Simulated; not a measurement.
# Bands by layer and vacuum level of the (111) face of CsCl-type SrCd (slab Sr6Cd5), part 2 of 2

How far below the vacuum do the levels of the (111) face of CsCl-type SrCd (slab Sr6Cd5) lie, and where along the normal do they sit?

DFT, PBEsol, plane-wave PAW, default files, scalar-relativistic (the session's first sound run).

So far: Starting point; Bands by layer.

## Step 2: Bands by layer (continued)

Regions along c: top from 15.2 to 22.0 Å, middle from 9.4 to 15.1 Å.

States with weight above 0.08 nearest the zero at K of the zone, within the window kept, -5.6 to 3.0 eV (levels that the program groups as degenerate share a row):

| E (eV) | weight, total | weight, top | weight, middle |
| --- | --- | --- | --- |
| -1.60 | 1.00 | 0.28 | 0.44 |
| -1.33 | 2.00 | 0.41 | 1.18 |
| -1.07 | 1.00 | 0.38 | 0.23 |
| -0.47 | 2.00 | 0.63 | 0.73 |
| 0.44 | 1.00 | 0.29 | 0.41 |
| 0.61 | 2.00 | 0.70 | 0.60 |
| 0.80 | 1.00 | 0.42 | 0.15 |
| 0.99 | 1.00 | 0.36 | 0.28 |
| 1.28 | 2.00 | 0.58 | 0.84 |
| 1.86 | 2.00 | 0.81 | 0.36 |

States with weight above 0.08 nearest the zero at Γ of the zone, within the window kept, -5.6 to 3.0 eV (levels that the program groups as degenerate share a row):

| E (eV) | weight, total | weight, top | weight, middle |
| --- | --- | --- | --- |
| -0.83 | 1.00 | 0.33 | 0.33 |
| -0.65 | 2.00 | 0.36 | 1.27 |
| -0.25 | 2.00 | 0.71 | 0.57 |
| 0.04 | 1.00 | 0.40 | 0.17 |
| 0.41 | 2.00 | 0.54 | 0.91 |
| 0.49 | 1.00 | 0.39 | 0.19 |
| 1.02 | 2.00 | 0.40 | 1.21 |
| 1.24 | 1.00 | 0.22 | 0.54 |
| 1.31 | 2.00 | 0.82 | 0.35 |
| 1.39 | 2.00 | 0.67 | 0.65 |

States with weight above 0.08 nearest the zero at M of the zone, within the window kept, -5.6 to 3.0 eV (levels that the program groups as degenerate share a row):

```
E (eV)  weight, total  weight, top  weight, middle
 -0.29           1.00         0.22            0.55
 -0.17           1.00         0.32            0.36
 -0.15           1.00         0.34            0.33
  0.00           1.00         0.18            0.64
  0.10           1.00         0.32            0.35
  0.31           1.00         0.37            0.25
  0.50           1.00         0.28            0.43
  0.59           1.00         0.36            0.28
  1.07           1.00         0.36            0.28
  1.18           1.00         0.27            0.45
```

The largest force component on a free atom is 0.008 eV/Å, so the atoms are at rest for these settings too. At the Fermi level the DOS is 9.23 states/eV a cell.

## Step 3: With spin–orbit coupling

This step: DFT, PBEsol, plane-wave PAW, default files, with spin-orbit coupling.

Spin–orbit coupling splits and shifts levels of heavy atoms, so the bands are solved again with spinors.

The input, input.yaml:

```yaml
crystal:
  lattice:
    - [5.6610968902, 0.0, 0.0]
    - [2.8305484451, 4.9026537202, 0.0]
    - [0.0, 0.0, 24.5556656378]
  atoms:
    - { symbol: Sr, position: [0.3333333333, 0.3333333333, 0.7333059774] }
    - { symbol: Cd, position: [0.6666666667, 0.6666666667, 0.6846006346] }
    - { symbol: Sr, position: [0.0, 0.0, 0.6388874948] }
    - { symbol: Cd, position: [0.3333333333, 0.3333333333, 0.5955255828] }
    - { symbol: Sr, position: [0.6666666667, 0.6666666667, 0.547059061] }
    - { symbol: Cd, position: [0.0, 0.0, 0.5] }
    - { symbol: Sr, position: [0.3333333333, 0.3333333333, 0.452940939] }
    - { symbol: Cd, position: [0.6666666667, 0.6666666667, 0.4044744172] }
    - { symbol: Sr, position: [0.0, 0.0, 0.3611125052] }
    - { symbol: Cd, position: [0.3333333333, 0.3333333333, 0.3153993654] }
    - { symbol: Sr, position: [0.6666666667, 0.6666666667, 0.2666940226] }
kpoints:
  mp_grid: { grid: [12, 12, 1] }
  band_path:
    path:
      - [0.6666666666667, 0.3333333333333, 0.0]
      - [0.0, 0.0, 0.0]
      - [0.5, 0.0, 0.0]
      - [0.6666666666667, 0.3333333333333, 0.0]
    npoints: 20
scf:
  occupations: { method: fermi_dirac, width: 0.05 }
  n_extra_bands: 44
hamiltonian:
  xc: pbesol
  pseudopotentials: { kind: paw_fr }
output:
  forces: true
  write_potential: true
  volumetric_format: []
  fatbands: true
magnetization:
  noncollinear: true
  spin_orbit: true
```

Run with:

```bash
dft run input.yaml --threads 8 --pin off --max-ram 20480MiB --backend cpu --events-out ev --progress --plain --runs-dir out
```

Numbers of over 12 decimals in the logs are rounded to 6 here.

What it wrote:

```text
[...]
non-collinear run that drives no moment, with spin-orbit: no starting moment large enough to seed its density (crystal.atoms[].spin), no starting occupations that ask for one, no magnetisation constraint and no magnetic field, so the semilocal B_xc is pinned to zero
Crystal: 11 atoms, lattice volume = 681.528 Å³
Basis set: ecut = 420 eV, 13355 PW (Γ), exchange–correlation on 80×80×360 points (8 copies of the dense FFT grid, shifted against one another)
Bands: 204, of which v1, the nominal top of the filled ones, is band 160 counted from 1 (159 counted from 0)
Symmetry: 12 space group operations + 12 with time reversal
[...]
k-points: 19 of 144
Projection manifold: j_resolved (fully-relativistic pseudo-atomic orbitals)
[...]
SCF iter   1: F=—  HF=-61894.405953 eV  |F-HF|=—  |Δ(HF+E_count)|=         —  Δρ=1.84e-2  dr2=1.94e1  dr2_m=0.00e0 (ungated)  ethr=3.10e-3  |M|=0.00e0 ∫|m|=0.00e0 μB  |m|>n=0.0e0 m-floor=0.0e0 τ_xc=0.0e0  β_m=1.00  ⟨swp⟩=11.6  Hψ=11016  notcnv=0  defer=124
[...]
spin=Noncollinear: LDOS preconditioning applied to the charge; magnetization (m_x, m_y, m_z) channels mix plain (no charge-response kernel on spin).
SCF iter   2: F=—  HF=-61893.205096 eV  |F-HF|=—  |Δ(HF+E_count)|=    1.20e0  Δρ=2.42e-2  dr2=4.41e0  dr2_m=0.00e0 (ungated)  ethr=3.10e-3  |M|=0.00e0 ∫|m|=0.00e0 μB  |m|>n=0.0e0 m-floor=0.0e0 τ_xc=0.0e0  β_m=0.76  ⟨swp⟩=5.1  Hψ=4150  notcnv=0  defer=460
[...]
SCF iter  10: F=-61892.071613 eV  HF=-61892.071613 eV  |F-HF|=6.72e-8  |Δ(HF+E_count)|=   7.22e-8  Δρ=2.10e-6  dr2=7.67e-8  dr2_m=0.00e0 (ungated)  ethr=6.25e-11  |M|=0.00e0 ∫|m|=0.00e0 μB  |m|>n=0.0e0 m-floor=0.0e0 τ_xc=0.0e0  ⟨swp⟩=21.3  Hψ=18430  notcnv=0
SCF 1 converged in 10 iterations: F = -61892.071613 eV  dr2 = 7.67e-8
[...]
NSCF: frozen V_eff on 61 k-points
[...]
SCF converged after 10 iterations
Magnetization: |M| = 0.0000 μB,  M = (+0.0000, +0.0000, +0.0000) μB
Absolute magnetization: 0.0000 μB (∫|m|)
  site 0: m = (+0.0000, +0.0000, +0.0000) μB, |m| = 0.0000 μB  (R = 1.40 Å)
  site 1: m = (+0.0000, +0.0000, +0.0000) μB, |m| = 0.0000 μB  (R = 1.39 Å)
  site 2: m = (+0.0000, +0.0000, +0.0000) μB, |m| = 0.0000 μB  (R = 1.41 Å)
  site 3: m = (+0.0000, +0.0000, +0.0000) μB, |m| = 0.0000 μB  (R = 1.40 Å)
  site 4: m = (+0.0000, +0.0000, +0.0000) μB, |m| = 0.0000 μB  (R = 1.39 Å)
  site 5: m = (+0.0000, +0.0000, +0.0000) μB, |m| = 0.0000 μB  (R = 1.41 Å)
  site 6: m = (+0.0000, +0.0000, +0.0000) μB, |m| = 0.0000 μB  (R = 1.39 Å)
  site 7: m = (+0.0000, +0.0000, +0.0000) μB, |m| = 0.0000 μB  (R = 1.40 Å)
  site 8: m = (+0.0000, +0.0000, +0.0000) μB, |m| = 0.0000 μB  (R = 1.41 Å)
  site 9: m = (+0.0000, +0.0000, +0.0000) μB, |m| = 0.0000 μB  (R = 1.39 Å)
  site 10: m = (+0.0000, +0.0000, +0.0000) μB, |m| = 0.0000 μB  (R = 1.40 Å)
Free energy (F): -61892.071613 eV
[...]
Internal energy: -61891.994830 eV  (E = F + TS)
E sigma→0 (E₀):  -61892.033222 eV
Entropy (-TS):   -0.076782 eV (-6.980 meV/atom)
Fermi energy:    3.611554 eV
[...]
--- Forces (eV/Å), atoms counted from 1 ---
  atom   1  Sr     0.00000000     0.00000000    -0.00507555
  atom   2  Cd     0.00000000    -0.00000000     0.00382017
  atom   3  Sr    -0.00000000     0.00000000     0.00639623
  atom   4  Cd     0.00000000    -0.00000000    -0.00137852
  atom   5  Sr     0.00000000    -0.00000000    -0.09296101
  atom   6  Cd     0.00000000     0.00000000     0.00000000
  atom   7  Sr     0.00000000     0.00000000     0.09296101
  atom   8  Cd     0.00000000     0.00000000     0.00137852
  atom   9  Sr    -0.00000000    -0.00000000    -0.00639623
  atom  10  Cd     0.00000000     0.00000000    -0.00382017
  atom  11  Sr     0.00000000    -0.00000000     0.00507555
  max |Σ_I F_I| component: 1.73e-17 eV/Å
--- Band table (eV; the first three rows and the last of 19) ---
  k-point 0: bands = [... 156 lower, 3.4257, 3.4257, 3.6573, 3.6573, 3.9535, 3.9535, 4.0830, 4.0830, ... 40 higher]
  k-point 1: bands = [... 156 lower, 3.3991, 3.3991, 3.6622, 3.6622, 3.9649, 3.9649, 4.0386, 4.0386, ... 40 higher]
  k-point 2: bands = [... 156 lower, 3.2923, 3.2923, 3.4616, 3.4616, 3.8600, 3.8600, 4.0481, 4.0481, ... 40 higher]
  k-point 18: bands = [... 156 lower, 3.1192, 3.1192, 3.1608, 3.1608, 4.0497, 4.0497, 4.2203, 4.2203, ... 40 higher]
```

The job ended after 20 min (8 threads of Arm Neoverse V1, shared host; peak memory 15 GiB; 2.6 h of CPU time).

This step gave:

```
free energy             : -61892.0716 eV
energy at zero smearing : -61892.0332 eV
smearing term TS        : 0.07678 eV
Fermi energy            : 3.612 eV
```

Electronic bands along the path, in eV, zero at the Fermi level; # counts the bands kept:

| point | #19 | #20 | #21 | #22 | #23 | #24 | #25 | #26 |
| --- | --- | --- | --- | --- | --- | --- | --- | --- |
| K | -0.49 | -0.49 | -0.45 | -0.45 | 0.44 | 0.44 | 0.61 | 0.61 |
| Γ | -0.19 | -0.19 | 0.05 | 0.05 | 0.34 | 0.34 | 0.47 | 0.47 |
| M | -0.15 | -0.15 | 0.00 | 0.00 | 0.10 | 0.10 | 0.30 | 0.30 |
| K | -0.49 | -0.49 | -0.45 | -0.45 | 0.44 | 0.44 | 0.61 | 0.61 |

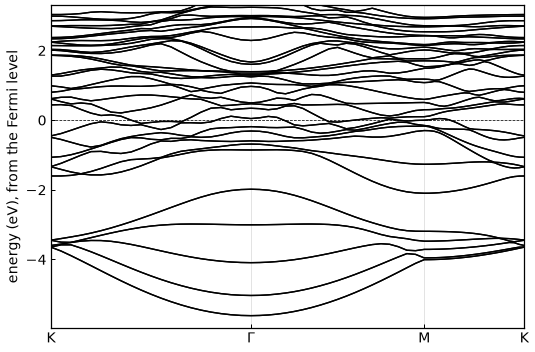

Electronic bands along the path.

The two runs compared:

```csv
quantity,this run,base run,difference
"work function, upper face (eV)",2.4805,2.4814,-9.0e-4
"work function, lower face (eV)",2.4805,2.4814,-9.0e-4
```

Of the bands kept, 4 cross the Fermi level on this path (spinor bands, one electron each).

## Step 4: Density and potential on the grid

This step: DFT, PBEsol, plane-wave PAW, default files, scalar-relativistic.

The density, the localisation function and the potential are written on the grid, to look at the bonding.

Edit input.yaml of step 3 so:

```diff
@@ -19,22 +19,13 @@
   mp_grid: { grid: [12, 12, 1] }
-  band_path:
-    path:
-      - [0.6666666666667, 0.3333333333333, 0.0]
-      - [0.0, 0.0, 0.0]
-      - [0.5, 0.0, 0.0]
-      - [0.6666666666667, 0.3333333333333, 0.0]
-    npoints: 20
 scf:
   occupations: { method: fermi_dirac, width: 0.05 }
-  n_extra_bands: 44
+  n_extra_bands: 10
 hamiltonian:
   xc: pbesol
-  pseudopotentials: { kind: paw_fr }
+  pseudopotentials: { kind: paw }
 output:
   forces: true
+  write_density: true
   write_potential: true
-  volumetric_format: []
-  fatbands: true
-magnetization:
-  noncollinear: true
-  spin_orbit: true
+  elf: true
+  volumetric_format: npy
```

What it wrote:

```text
[...]
Crystal: 11 atoms, lattice volume = 681.528 Å³
Basis set: ecut = 420 eV, 13355 PW (Γ), exchange–correlation on 80×80×360 points (8 copies of the dense FFT grid, shifted against one another)
Bands: 90, of which v1, the nominal top of the filled ones, is band 80 counted from 1 (79 counted from 0)
Symmetry: 12 space group operations
[...]
k-points: 19 of 144
[...]
SCF iter   1: F=—  HF=-61875.240814 eV  |F-HF|=—  |Δ(HF+E_count)|=         —  Δρ=2.07e-3  dr2=3.73e-2  ethr=1.77e-3  ⟨swp⟩=12.1  Hψ=8629  notcnv=0
[...]
SCF iter   8: F=-61875.253958 eV  HF=-61875.253958 eV  |F-HF|=3.68e-8  |Δ(HF+E_count)|=   2.58e-7  Δρ=1.78e-6  dr2=6.46e-8  ethr=6.25e-11  ⟨swp⟩=13.9  Hψ=15697  notcnv=0
SCF 1 converged in 8 iterations: F = -61875.253958 eV  dr2 = 6.46e-8
[...]
SCF converged after 8 iterations
Free energy (F): -61875.253958 eV
[...]
Internal energy: -61875.177155 eV  (E = F + TS)
E sigma→0 (E₀):  -61875.215557 eV
Entropy (-TS):   -0.076803 eV (-6.982 meV/atom)
Fermi energy:    3.612844 eV
[...]
--- Forces (eV/Å), atoms counted from 1 ---
  atom   1  Sr    -0.00000000     0.00000000     0.00025738
  atom   2  Cd    -0.00000000    -0.00000000     0.00530524
  atom   3  Sr    -0.00000000     0.00000000     0.00800142
  atom   4  Cd     0.00000000    -0.00000000    -0.00277858
  atom   5  Sr    -0.00000000    -0.00000000    -0.09353240
  atom   6  Cd     0.00000000     0.00000000     0.00000000
  atom   7  Sr     0.00000000     0.00000000     0.09353240
  atom   8  Cd     0.00000000     0.00000000     0.00277858
  atom   9  Sr    -0.00000000    -0.00000000    -0.00800142
  atom  10  Cd    -0.00000000     0.00000000    -0.00530524
  atom  11  Sr     0.00000000    -0.00000000    -0.00025738
  max |Σ_I F_I| component: 7.17e-17 eV/Å
--- Band table (eV; the first three rows and the last of 19) ---
  k-point 0: bands = [... 76 lower, 2.9595, 3.3649, 3.3649, 3.6556, 4.0215, 4.0215, 4.1040, 4.6340, ... 6 higher]
  k-point 1: bands = [... 76 lower, 2.9923, 3.1959, 3.3894, 3.6683, 3.9738, 4.0282, 4.2581, 4.3755, ... 6 higher]
  k-point 2: bands = [... 76 lower, 3.0674, 3.0863, 3.2961, 3.4576, 3.8662, 4.0460, 4.3328, 4.5476, ... 6 higher]
  k-point 18: bands = [... 76 lower, 2.2777, 2.5464, 3.1411, 3.1411, 4.0530, 4.2265, 4.2265, 4.4125, ... 6 higher]
```

It took 15 s on 8 threads; peak memory 2.9 GiB.

This step gave:

* free energy: -61875.2540 eV
* energy at zero smearing: -61875.2156 eV
* smearing term TS: 0.07680 eV
* Fermi energy: 3.613 eV

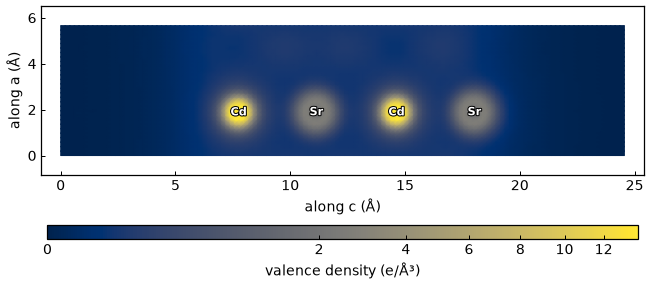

Valence density in the ca plane at fractional y = 0.333, with atoms of Sr and Cd within 0.2 Å of it. It is the smooth field of the valence electrons, not physical close to the nuclei. The colour scale is stretched toward low values.

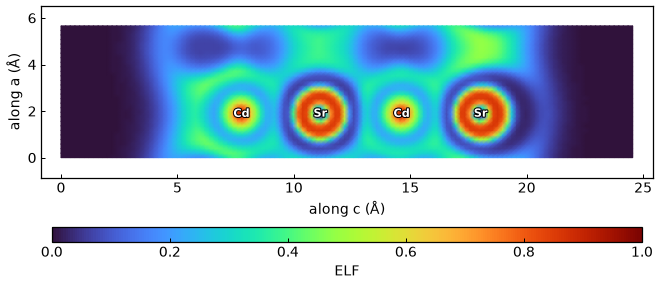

ELF in the ca plane at fractional y = 0.333, with atoms of Sr and Cd within 0.2 Å of it. It is the smooth field of the valence electrons, not physical close to the nuclei.

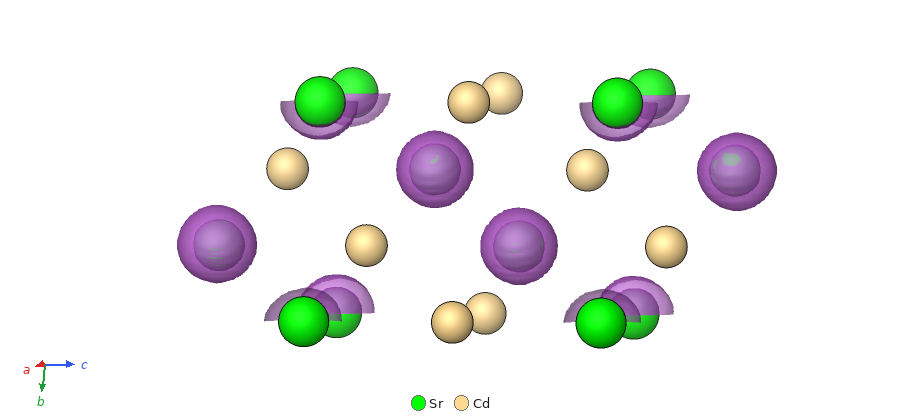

Surface of ELF = 0.83.

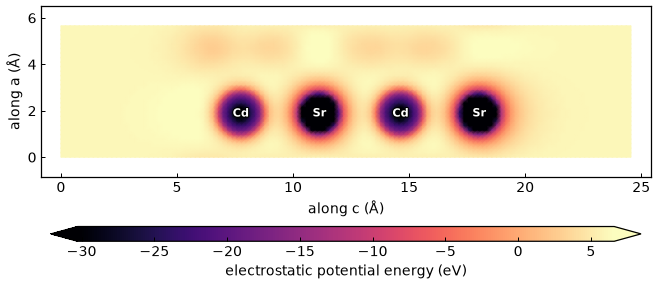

Electrostatic potential energy in the ca plane at fractional y = 0.333, with atoms of Sr and Cd within 0.2 Å of it. With pseudopotentials it is smooth inside the atoms' cores, unlike the true potential.

## Step 5: Maps in the surface zone

Analysers record intensity over the zone at fixed energy, so the same weights are taken on a square grid of wave vectors.

Edit input.yaml of step 4 so:

```diff
@@ -21,3 +21,3 @@
   occupations: { method: fermi_dirac, width: 0.05 }
-  n_extra_bands: 10
+  n_extra_bands: 22
 hamiltonian:
@@ -27,5 +27,20 @@
   forces: true
-  write_density: true
   write_potential: true
-  elf: true
-  volumetric_format: npy
+  volumetric_format: []
+  eigenstates:
+    kpoints:
+      - [0.2837117, 0.021532, 0.0]
+      - [0.3553405, 0.0573464, 0.0]
+      - [0.4269694, 0.0931608, 0.0]
+      - [0.4985982, 0.1289752, 0.0]
+      - [-0.429773, 0.1647897, 0.0]
+      - [-0.3581441, 0.2006041, 0.0]
+      # [... 113 more points ...]
+      - [-0.0716288, -0.0358144, 0.0]
+      - [0.0, 0.0, 0.0]
+    e_range: [-3.0, 1.5]
+    unfold:
+      supercell_matrix: [[1, 0, 0], [0, 1, 0], [0, 0, 1]]
+      layers:
+        axis: 3
+        edges: [0.103798, 0.382793, 0.3839, 0.6161, 0.617206, 0.896201]
```

What it wrote:

```text
[...]
Crystal: 11 atoms, lattice volume = 681.528 Å³
Basis set: ecut = 420 eV, 13355 PW (Γ), exchange–correlation on 80×80×360 points (8 copies of the dense FFT grid, shifted against one another)
Bands: 102, of which v1, the nominal top of the filled ones, is band 80 counted from 1 (79 counted from 0)
Symmetry: 12 space group operations
[...]
k-points: 19 of 144
[...]
SCF iter   1: F=—  HF=-61875.243466 eV  |F-HF|=—  |Δ(HF+E_count)|=         —  Δρ=2.08e-3  dr2=3.58e-2  ethr=1.77e-3  ⟨swp⟩=10.8  Hψ=9882  notcnv=0  defer=47
[...]
SCF iter   9: F=-61875.253958 eV  HF=-61875.253958 eV  |F-HF|=1.04e-8  |Δ(HF+E_count)|=   1.44e-8  Δρ=1.14e-6  dr2=1.56e-8  ethr=6.25e-11  ⟨swp⟩=19.2  Hψ=15573  notcnv=0
SCF 1 converged in 9 iterations: F = -61875.253958 eV  dr2 = 1.56e-8
[...]
SCF converged after 9 iterations
Free energy (F): -61875.253958 eV
[...]
Internal energy: -61875.177156 eV  (E = F + TS)
E sigma→0 (E₀):  -61875.215557 eV
Entropy (-TS):   -0.076802 eV (-6.982 meV/atom)
Fermi energy:    3.612772 eV
[...]
--- Forces (eV/Å), atoms counted from 1 ---
  atom   1  Sr     0.00000000     0.00000000     0.00024931
  atom   2  Cd     0.00000000    -0.00000000     0.00529727
  atom   3  Sr     0.00000000     0.00000000     0.00799204
  atom   4  Cd    -0.00000000    -0.00000000    -0.00277114
  atom   5  Sr     0.00000000    -0.00000000    -0.09354352
  atom   6  Cd     0.00000000     0.00000000     0.00000000
  atom   7  Sr     0.00000000     0.00000000     0.09354352
  atom   8  Cd     0.00000000     0.00000000     0.00277114
  atom   9  Sr     0.00000000    -0.00000000    -0.00799204
  atom  10  Cd     0.00000000     0.00000000    -0.00529727
  atom  11  Sr     0.00000000    -0.00000000    -0.00024931
  max |Σ_I F_I| component: 2.14e-17 eV/Å
--- Band table (eV; the first three rows and the last of 19) ---
  k-point 0: bands = [... 76 lower, 2.9594, 3.3649, 3.3649, 3.6556, 4.0214, 4.0214, 4.1040, 4.6339, ... 18 higher]
  k-point 1: bands = [... 76 lower, 2.9922, 3.1959, 3.3893, 3.6682, 3.9738, 4.0281, 4.2581, 4.3754, ... 18 higher]
  k-point 2: bands = [... 76 lower, 3.0673, 3.0863, 3.2961, 3.4576, 3.8662, 4.0459, 4.3327, 4.5476, ... 18 higher]
  k-point 18: bands = [... 76 lower, 2.2776, 2.5463, 3.1410, 3.1410, 4.0529, 4.2264, 4.2264, 4.4125, ... 18 higher]
```

The job ended after 1.7 min (8 threads; peak memory 5 GiB; 13 min of CPU time).

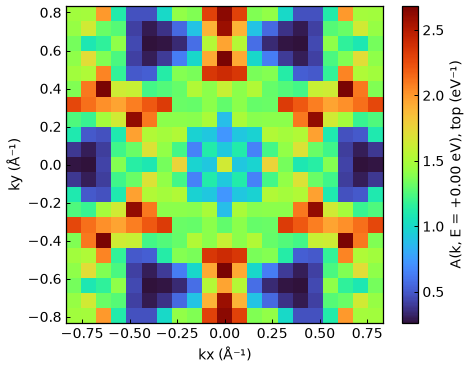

A(k, E = +0.00 eV), top over kx and ky. Zero: Fermi level; centre [0, 0, 0]; axes [1, 0, 0], [0, 1, 0].

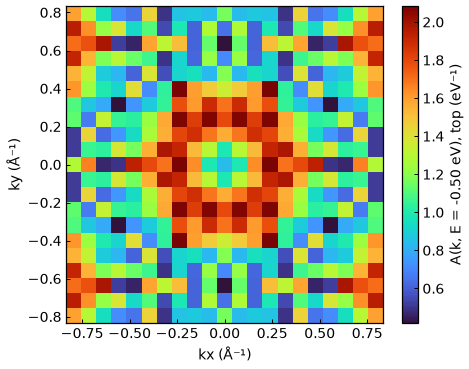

A(k, E = -0.50 eV), top over kx and ky. Zero: Fermi level; centre [0, 0, 0]; axes [1, 0, 0], [0, 1, 0].

Levels are drawn here with a half width of 0.1 eV, so heights of A(k,E) don't compare between steps with other widths.

In the map at +0.00 eV the intensity peaks 0.56 Å⁻¹ from the map's centre (the map runs past the first zone), and 77 % of the points pass 30 % of that peak; the grid step of 0.08 Å⁻¹ is coarse against sharp contours.

## Step 6: Results

```yaml
work_function: 2.48 eV
states_held_at_the_top: 2.91 eV at M (47 % on each face); 2.95 eV at M (48 % on each face)
cd_4d_centre_of_the_filled_part_above_minus_10_ev_from_the_plotted_curve_middle: -8.48 eV
```

The Fermi level of the (111) face of CsCl-type SrCd (slab Sr6Cd5) lies 2.48 eV below the vacuum. 2 levels of weight over 0.3 between −3.0 and 3.0 eV at the labelled points keep to the outer layers (over 36 % in the top region, under 6 % in the middle), as surface states do; of these the nearest to the zero is at 2.91 eV (M), an empty state that only inverse or two-photon photoemission would see. At 21.2 eV the valence spectrum has its highest listed peak within 10.8 eV at 8.4 eV (Cd 4d). At 1486.7 eV the valence spectrum has its highest listed peak within 13 eV at 8.4 eV (Cd 4d). The shell named is the one with most of the intensity, cross sections included, not always the one with most states there. With spin-orbit coupling on, the work function stays within 0.02 eV. Semilocal functionals put filled localised shells such as Cd 4d too near the top of the filled states. Small or evenly spaced maxima in the DOS and spectra can be ripples of the k-mesh or the slab's few quantum-well levels. The slab's own atoms span 11.5 Å, so bulk bands appear as a few quantum-well levels, and states of the two faces can mix.

[Logs are printed without paths, hosts, clocks, repeated set-up lines and the standing remarks that a program may print on its own settings, such as how far it seeks lower states.]

[Hosts, paths, dates, database ids (printed as entryN), source tags and the programs' standing remarks are cut or masked in the printed files.]

[Maps of the electrostatic potential energy from the program leave out the sawtooth potential of an applied field or a dipole correction, so their vacuum need not be flat; work functions include it.]
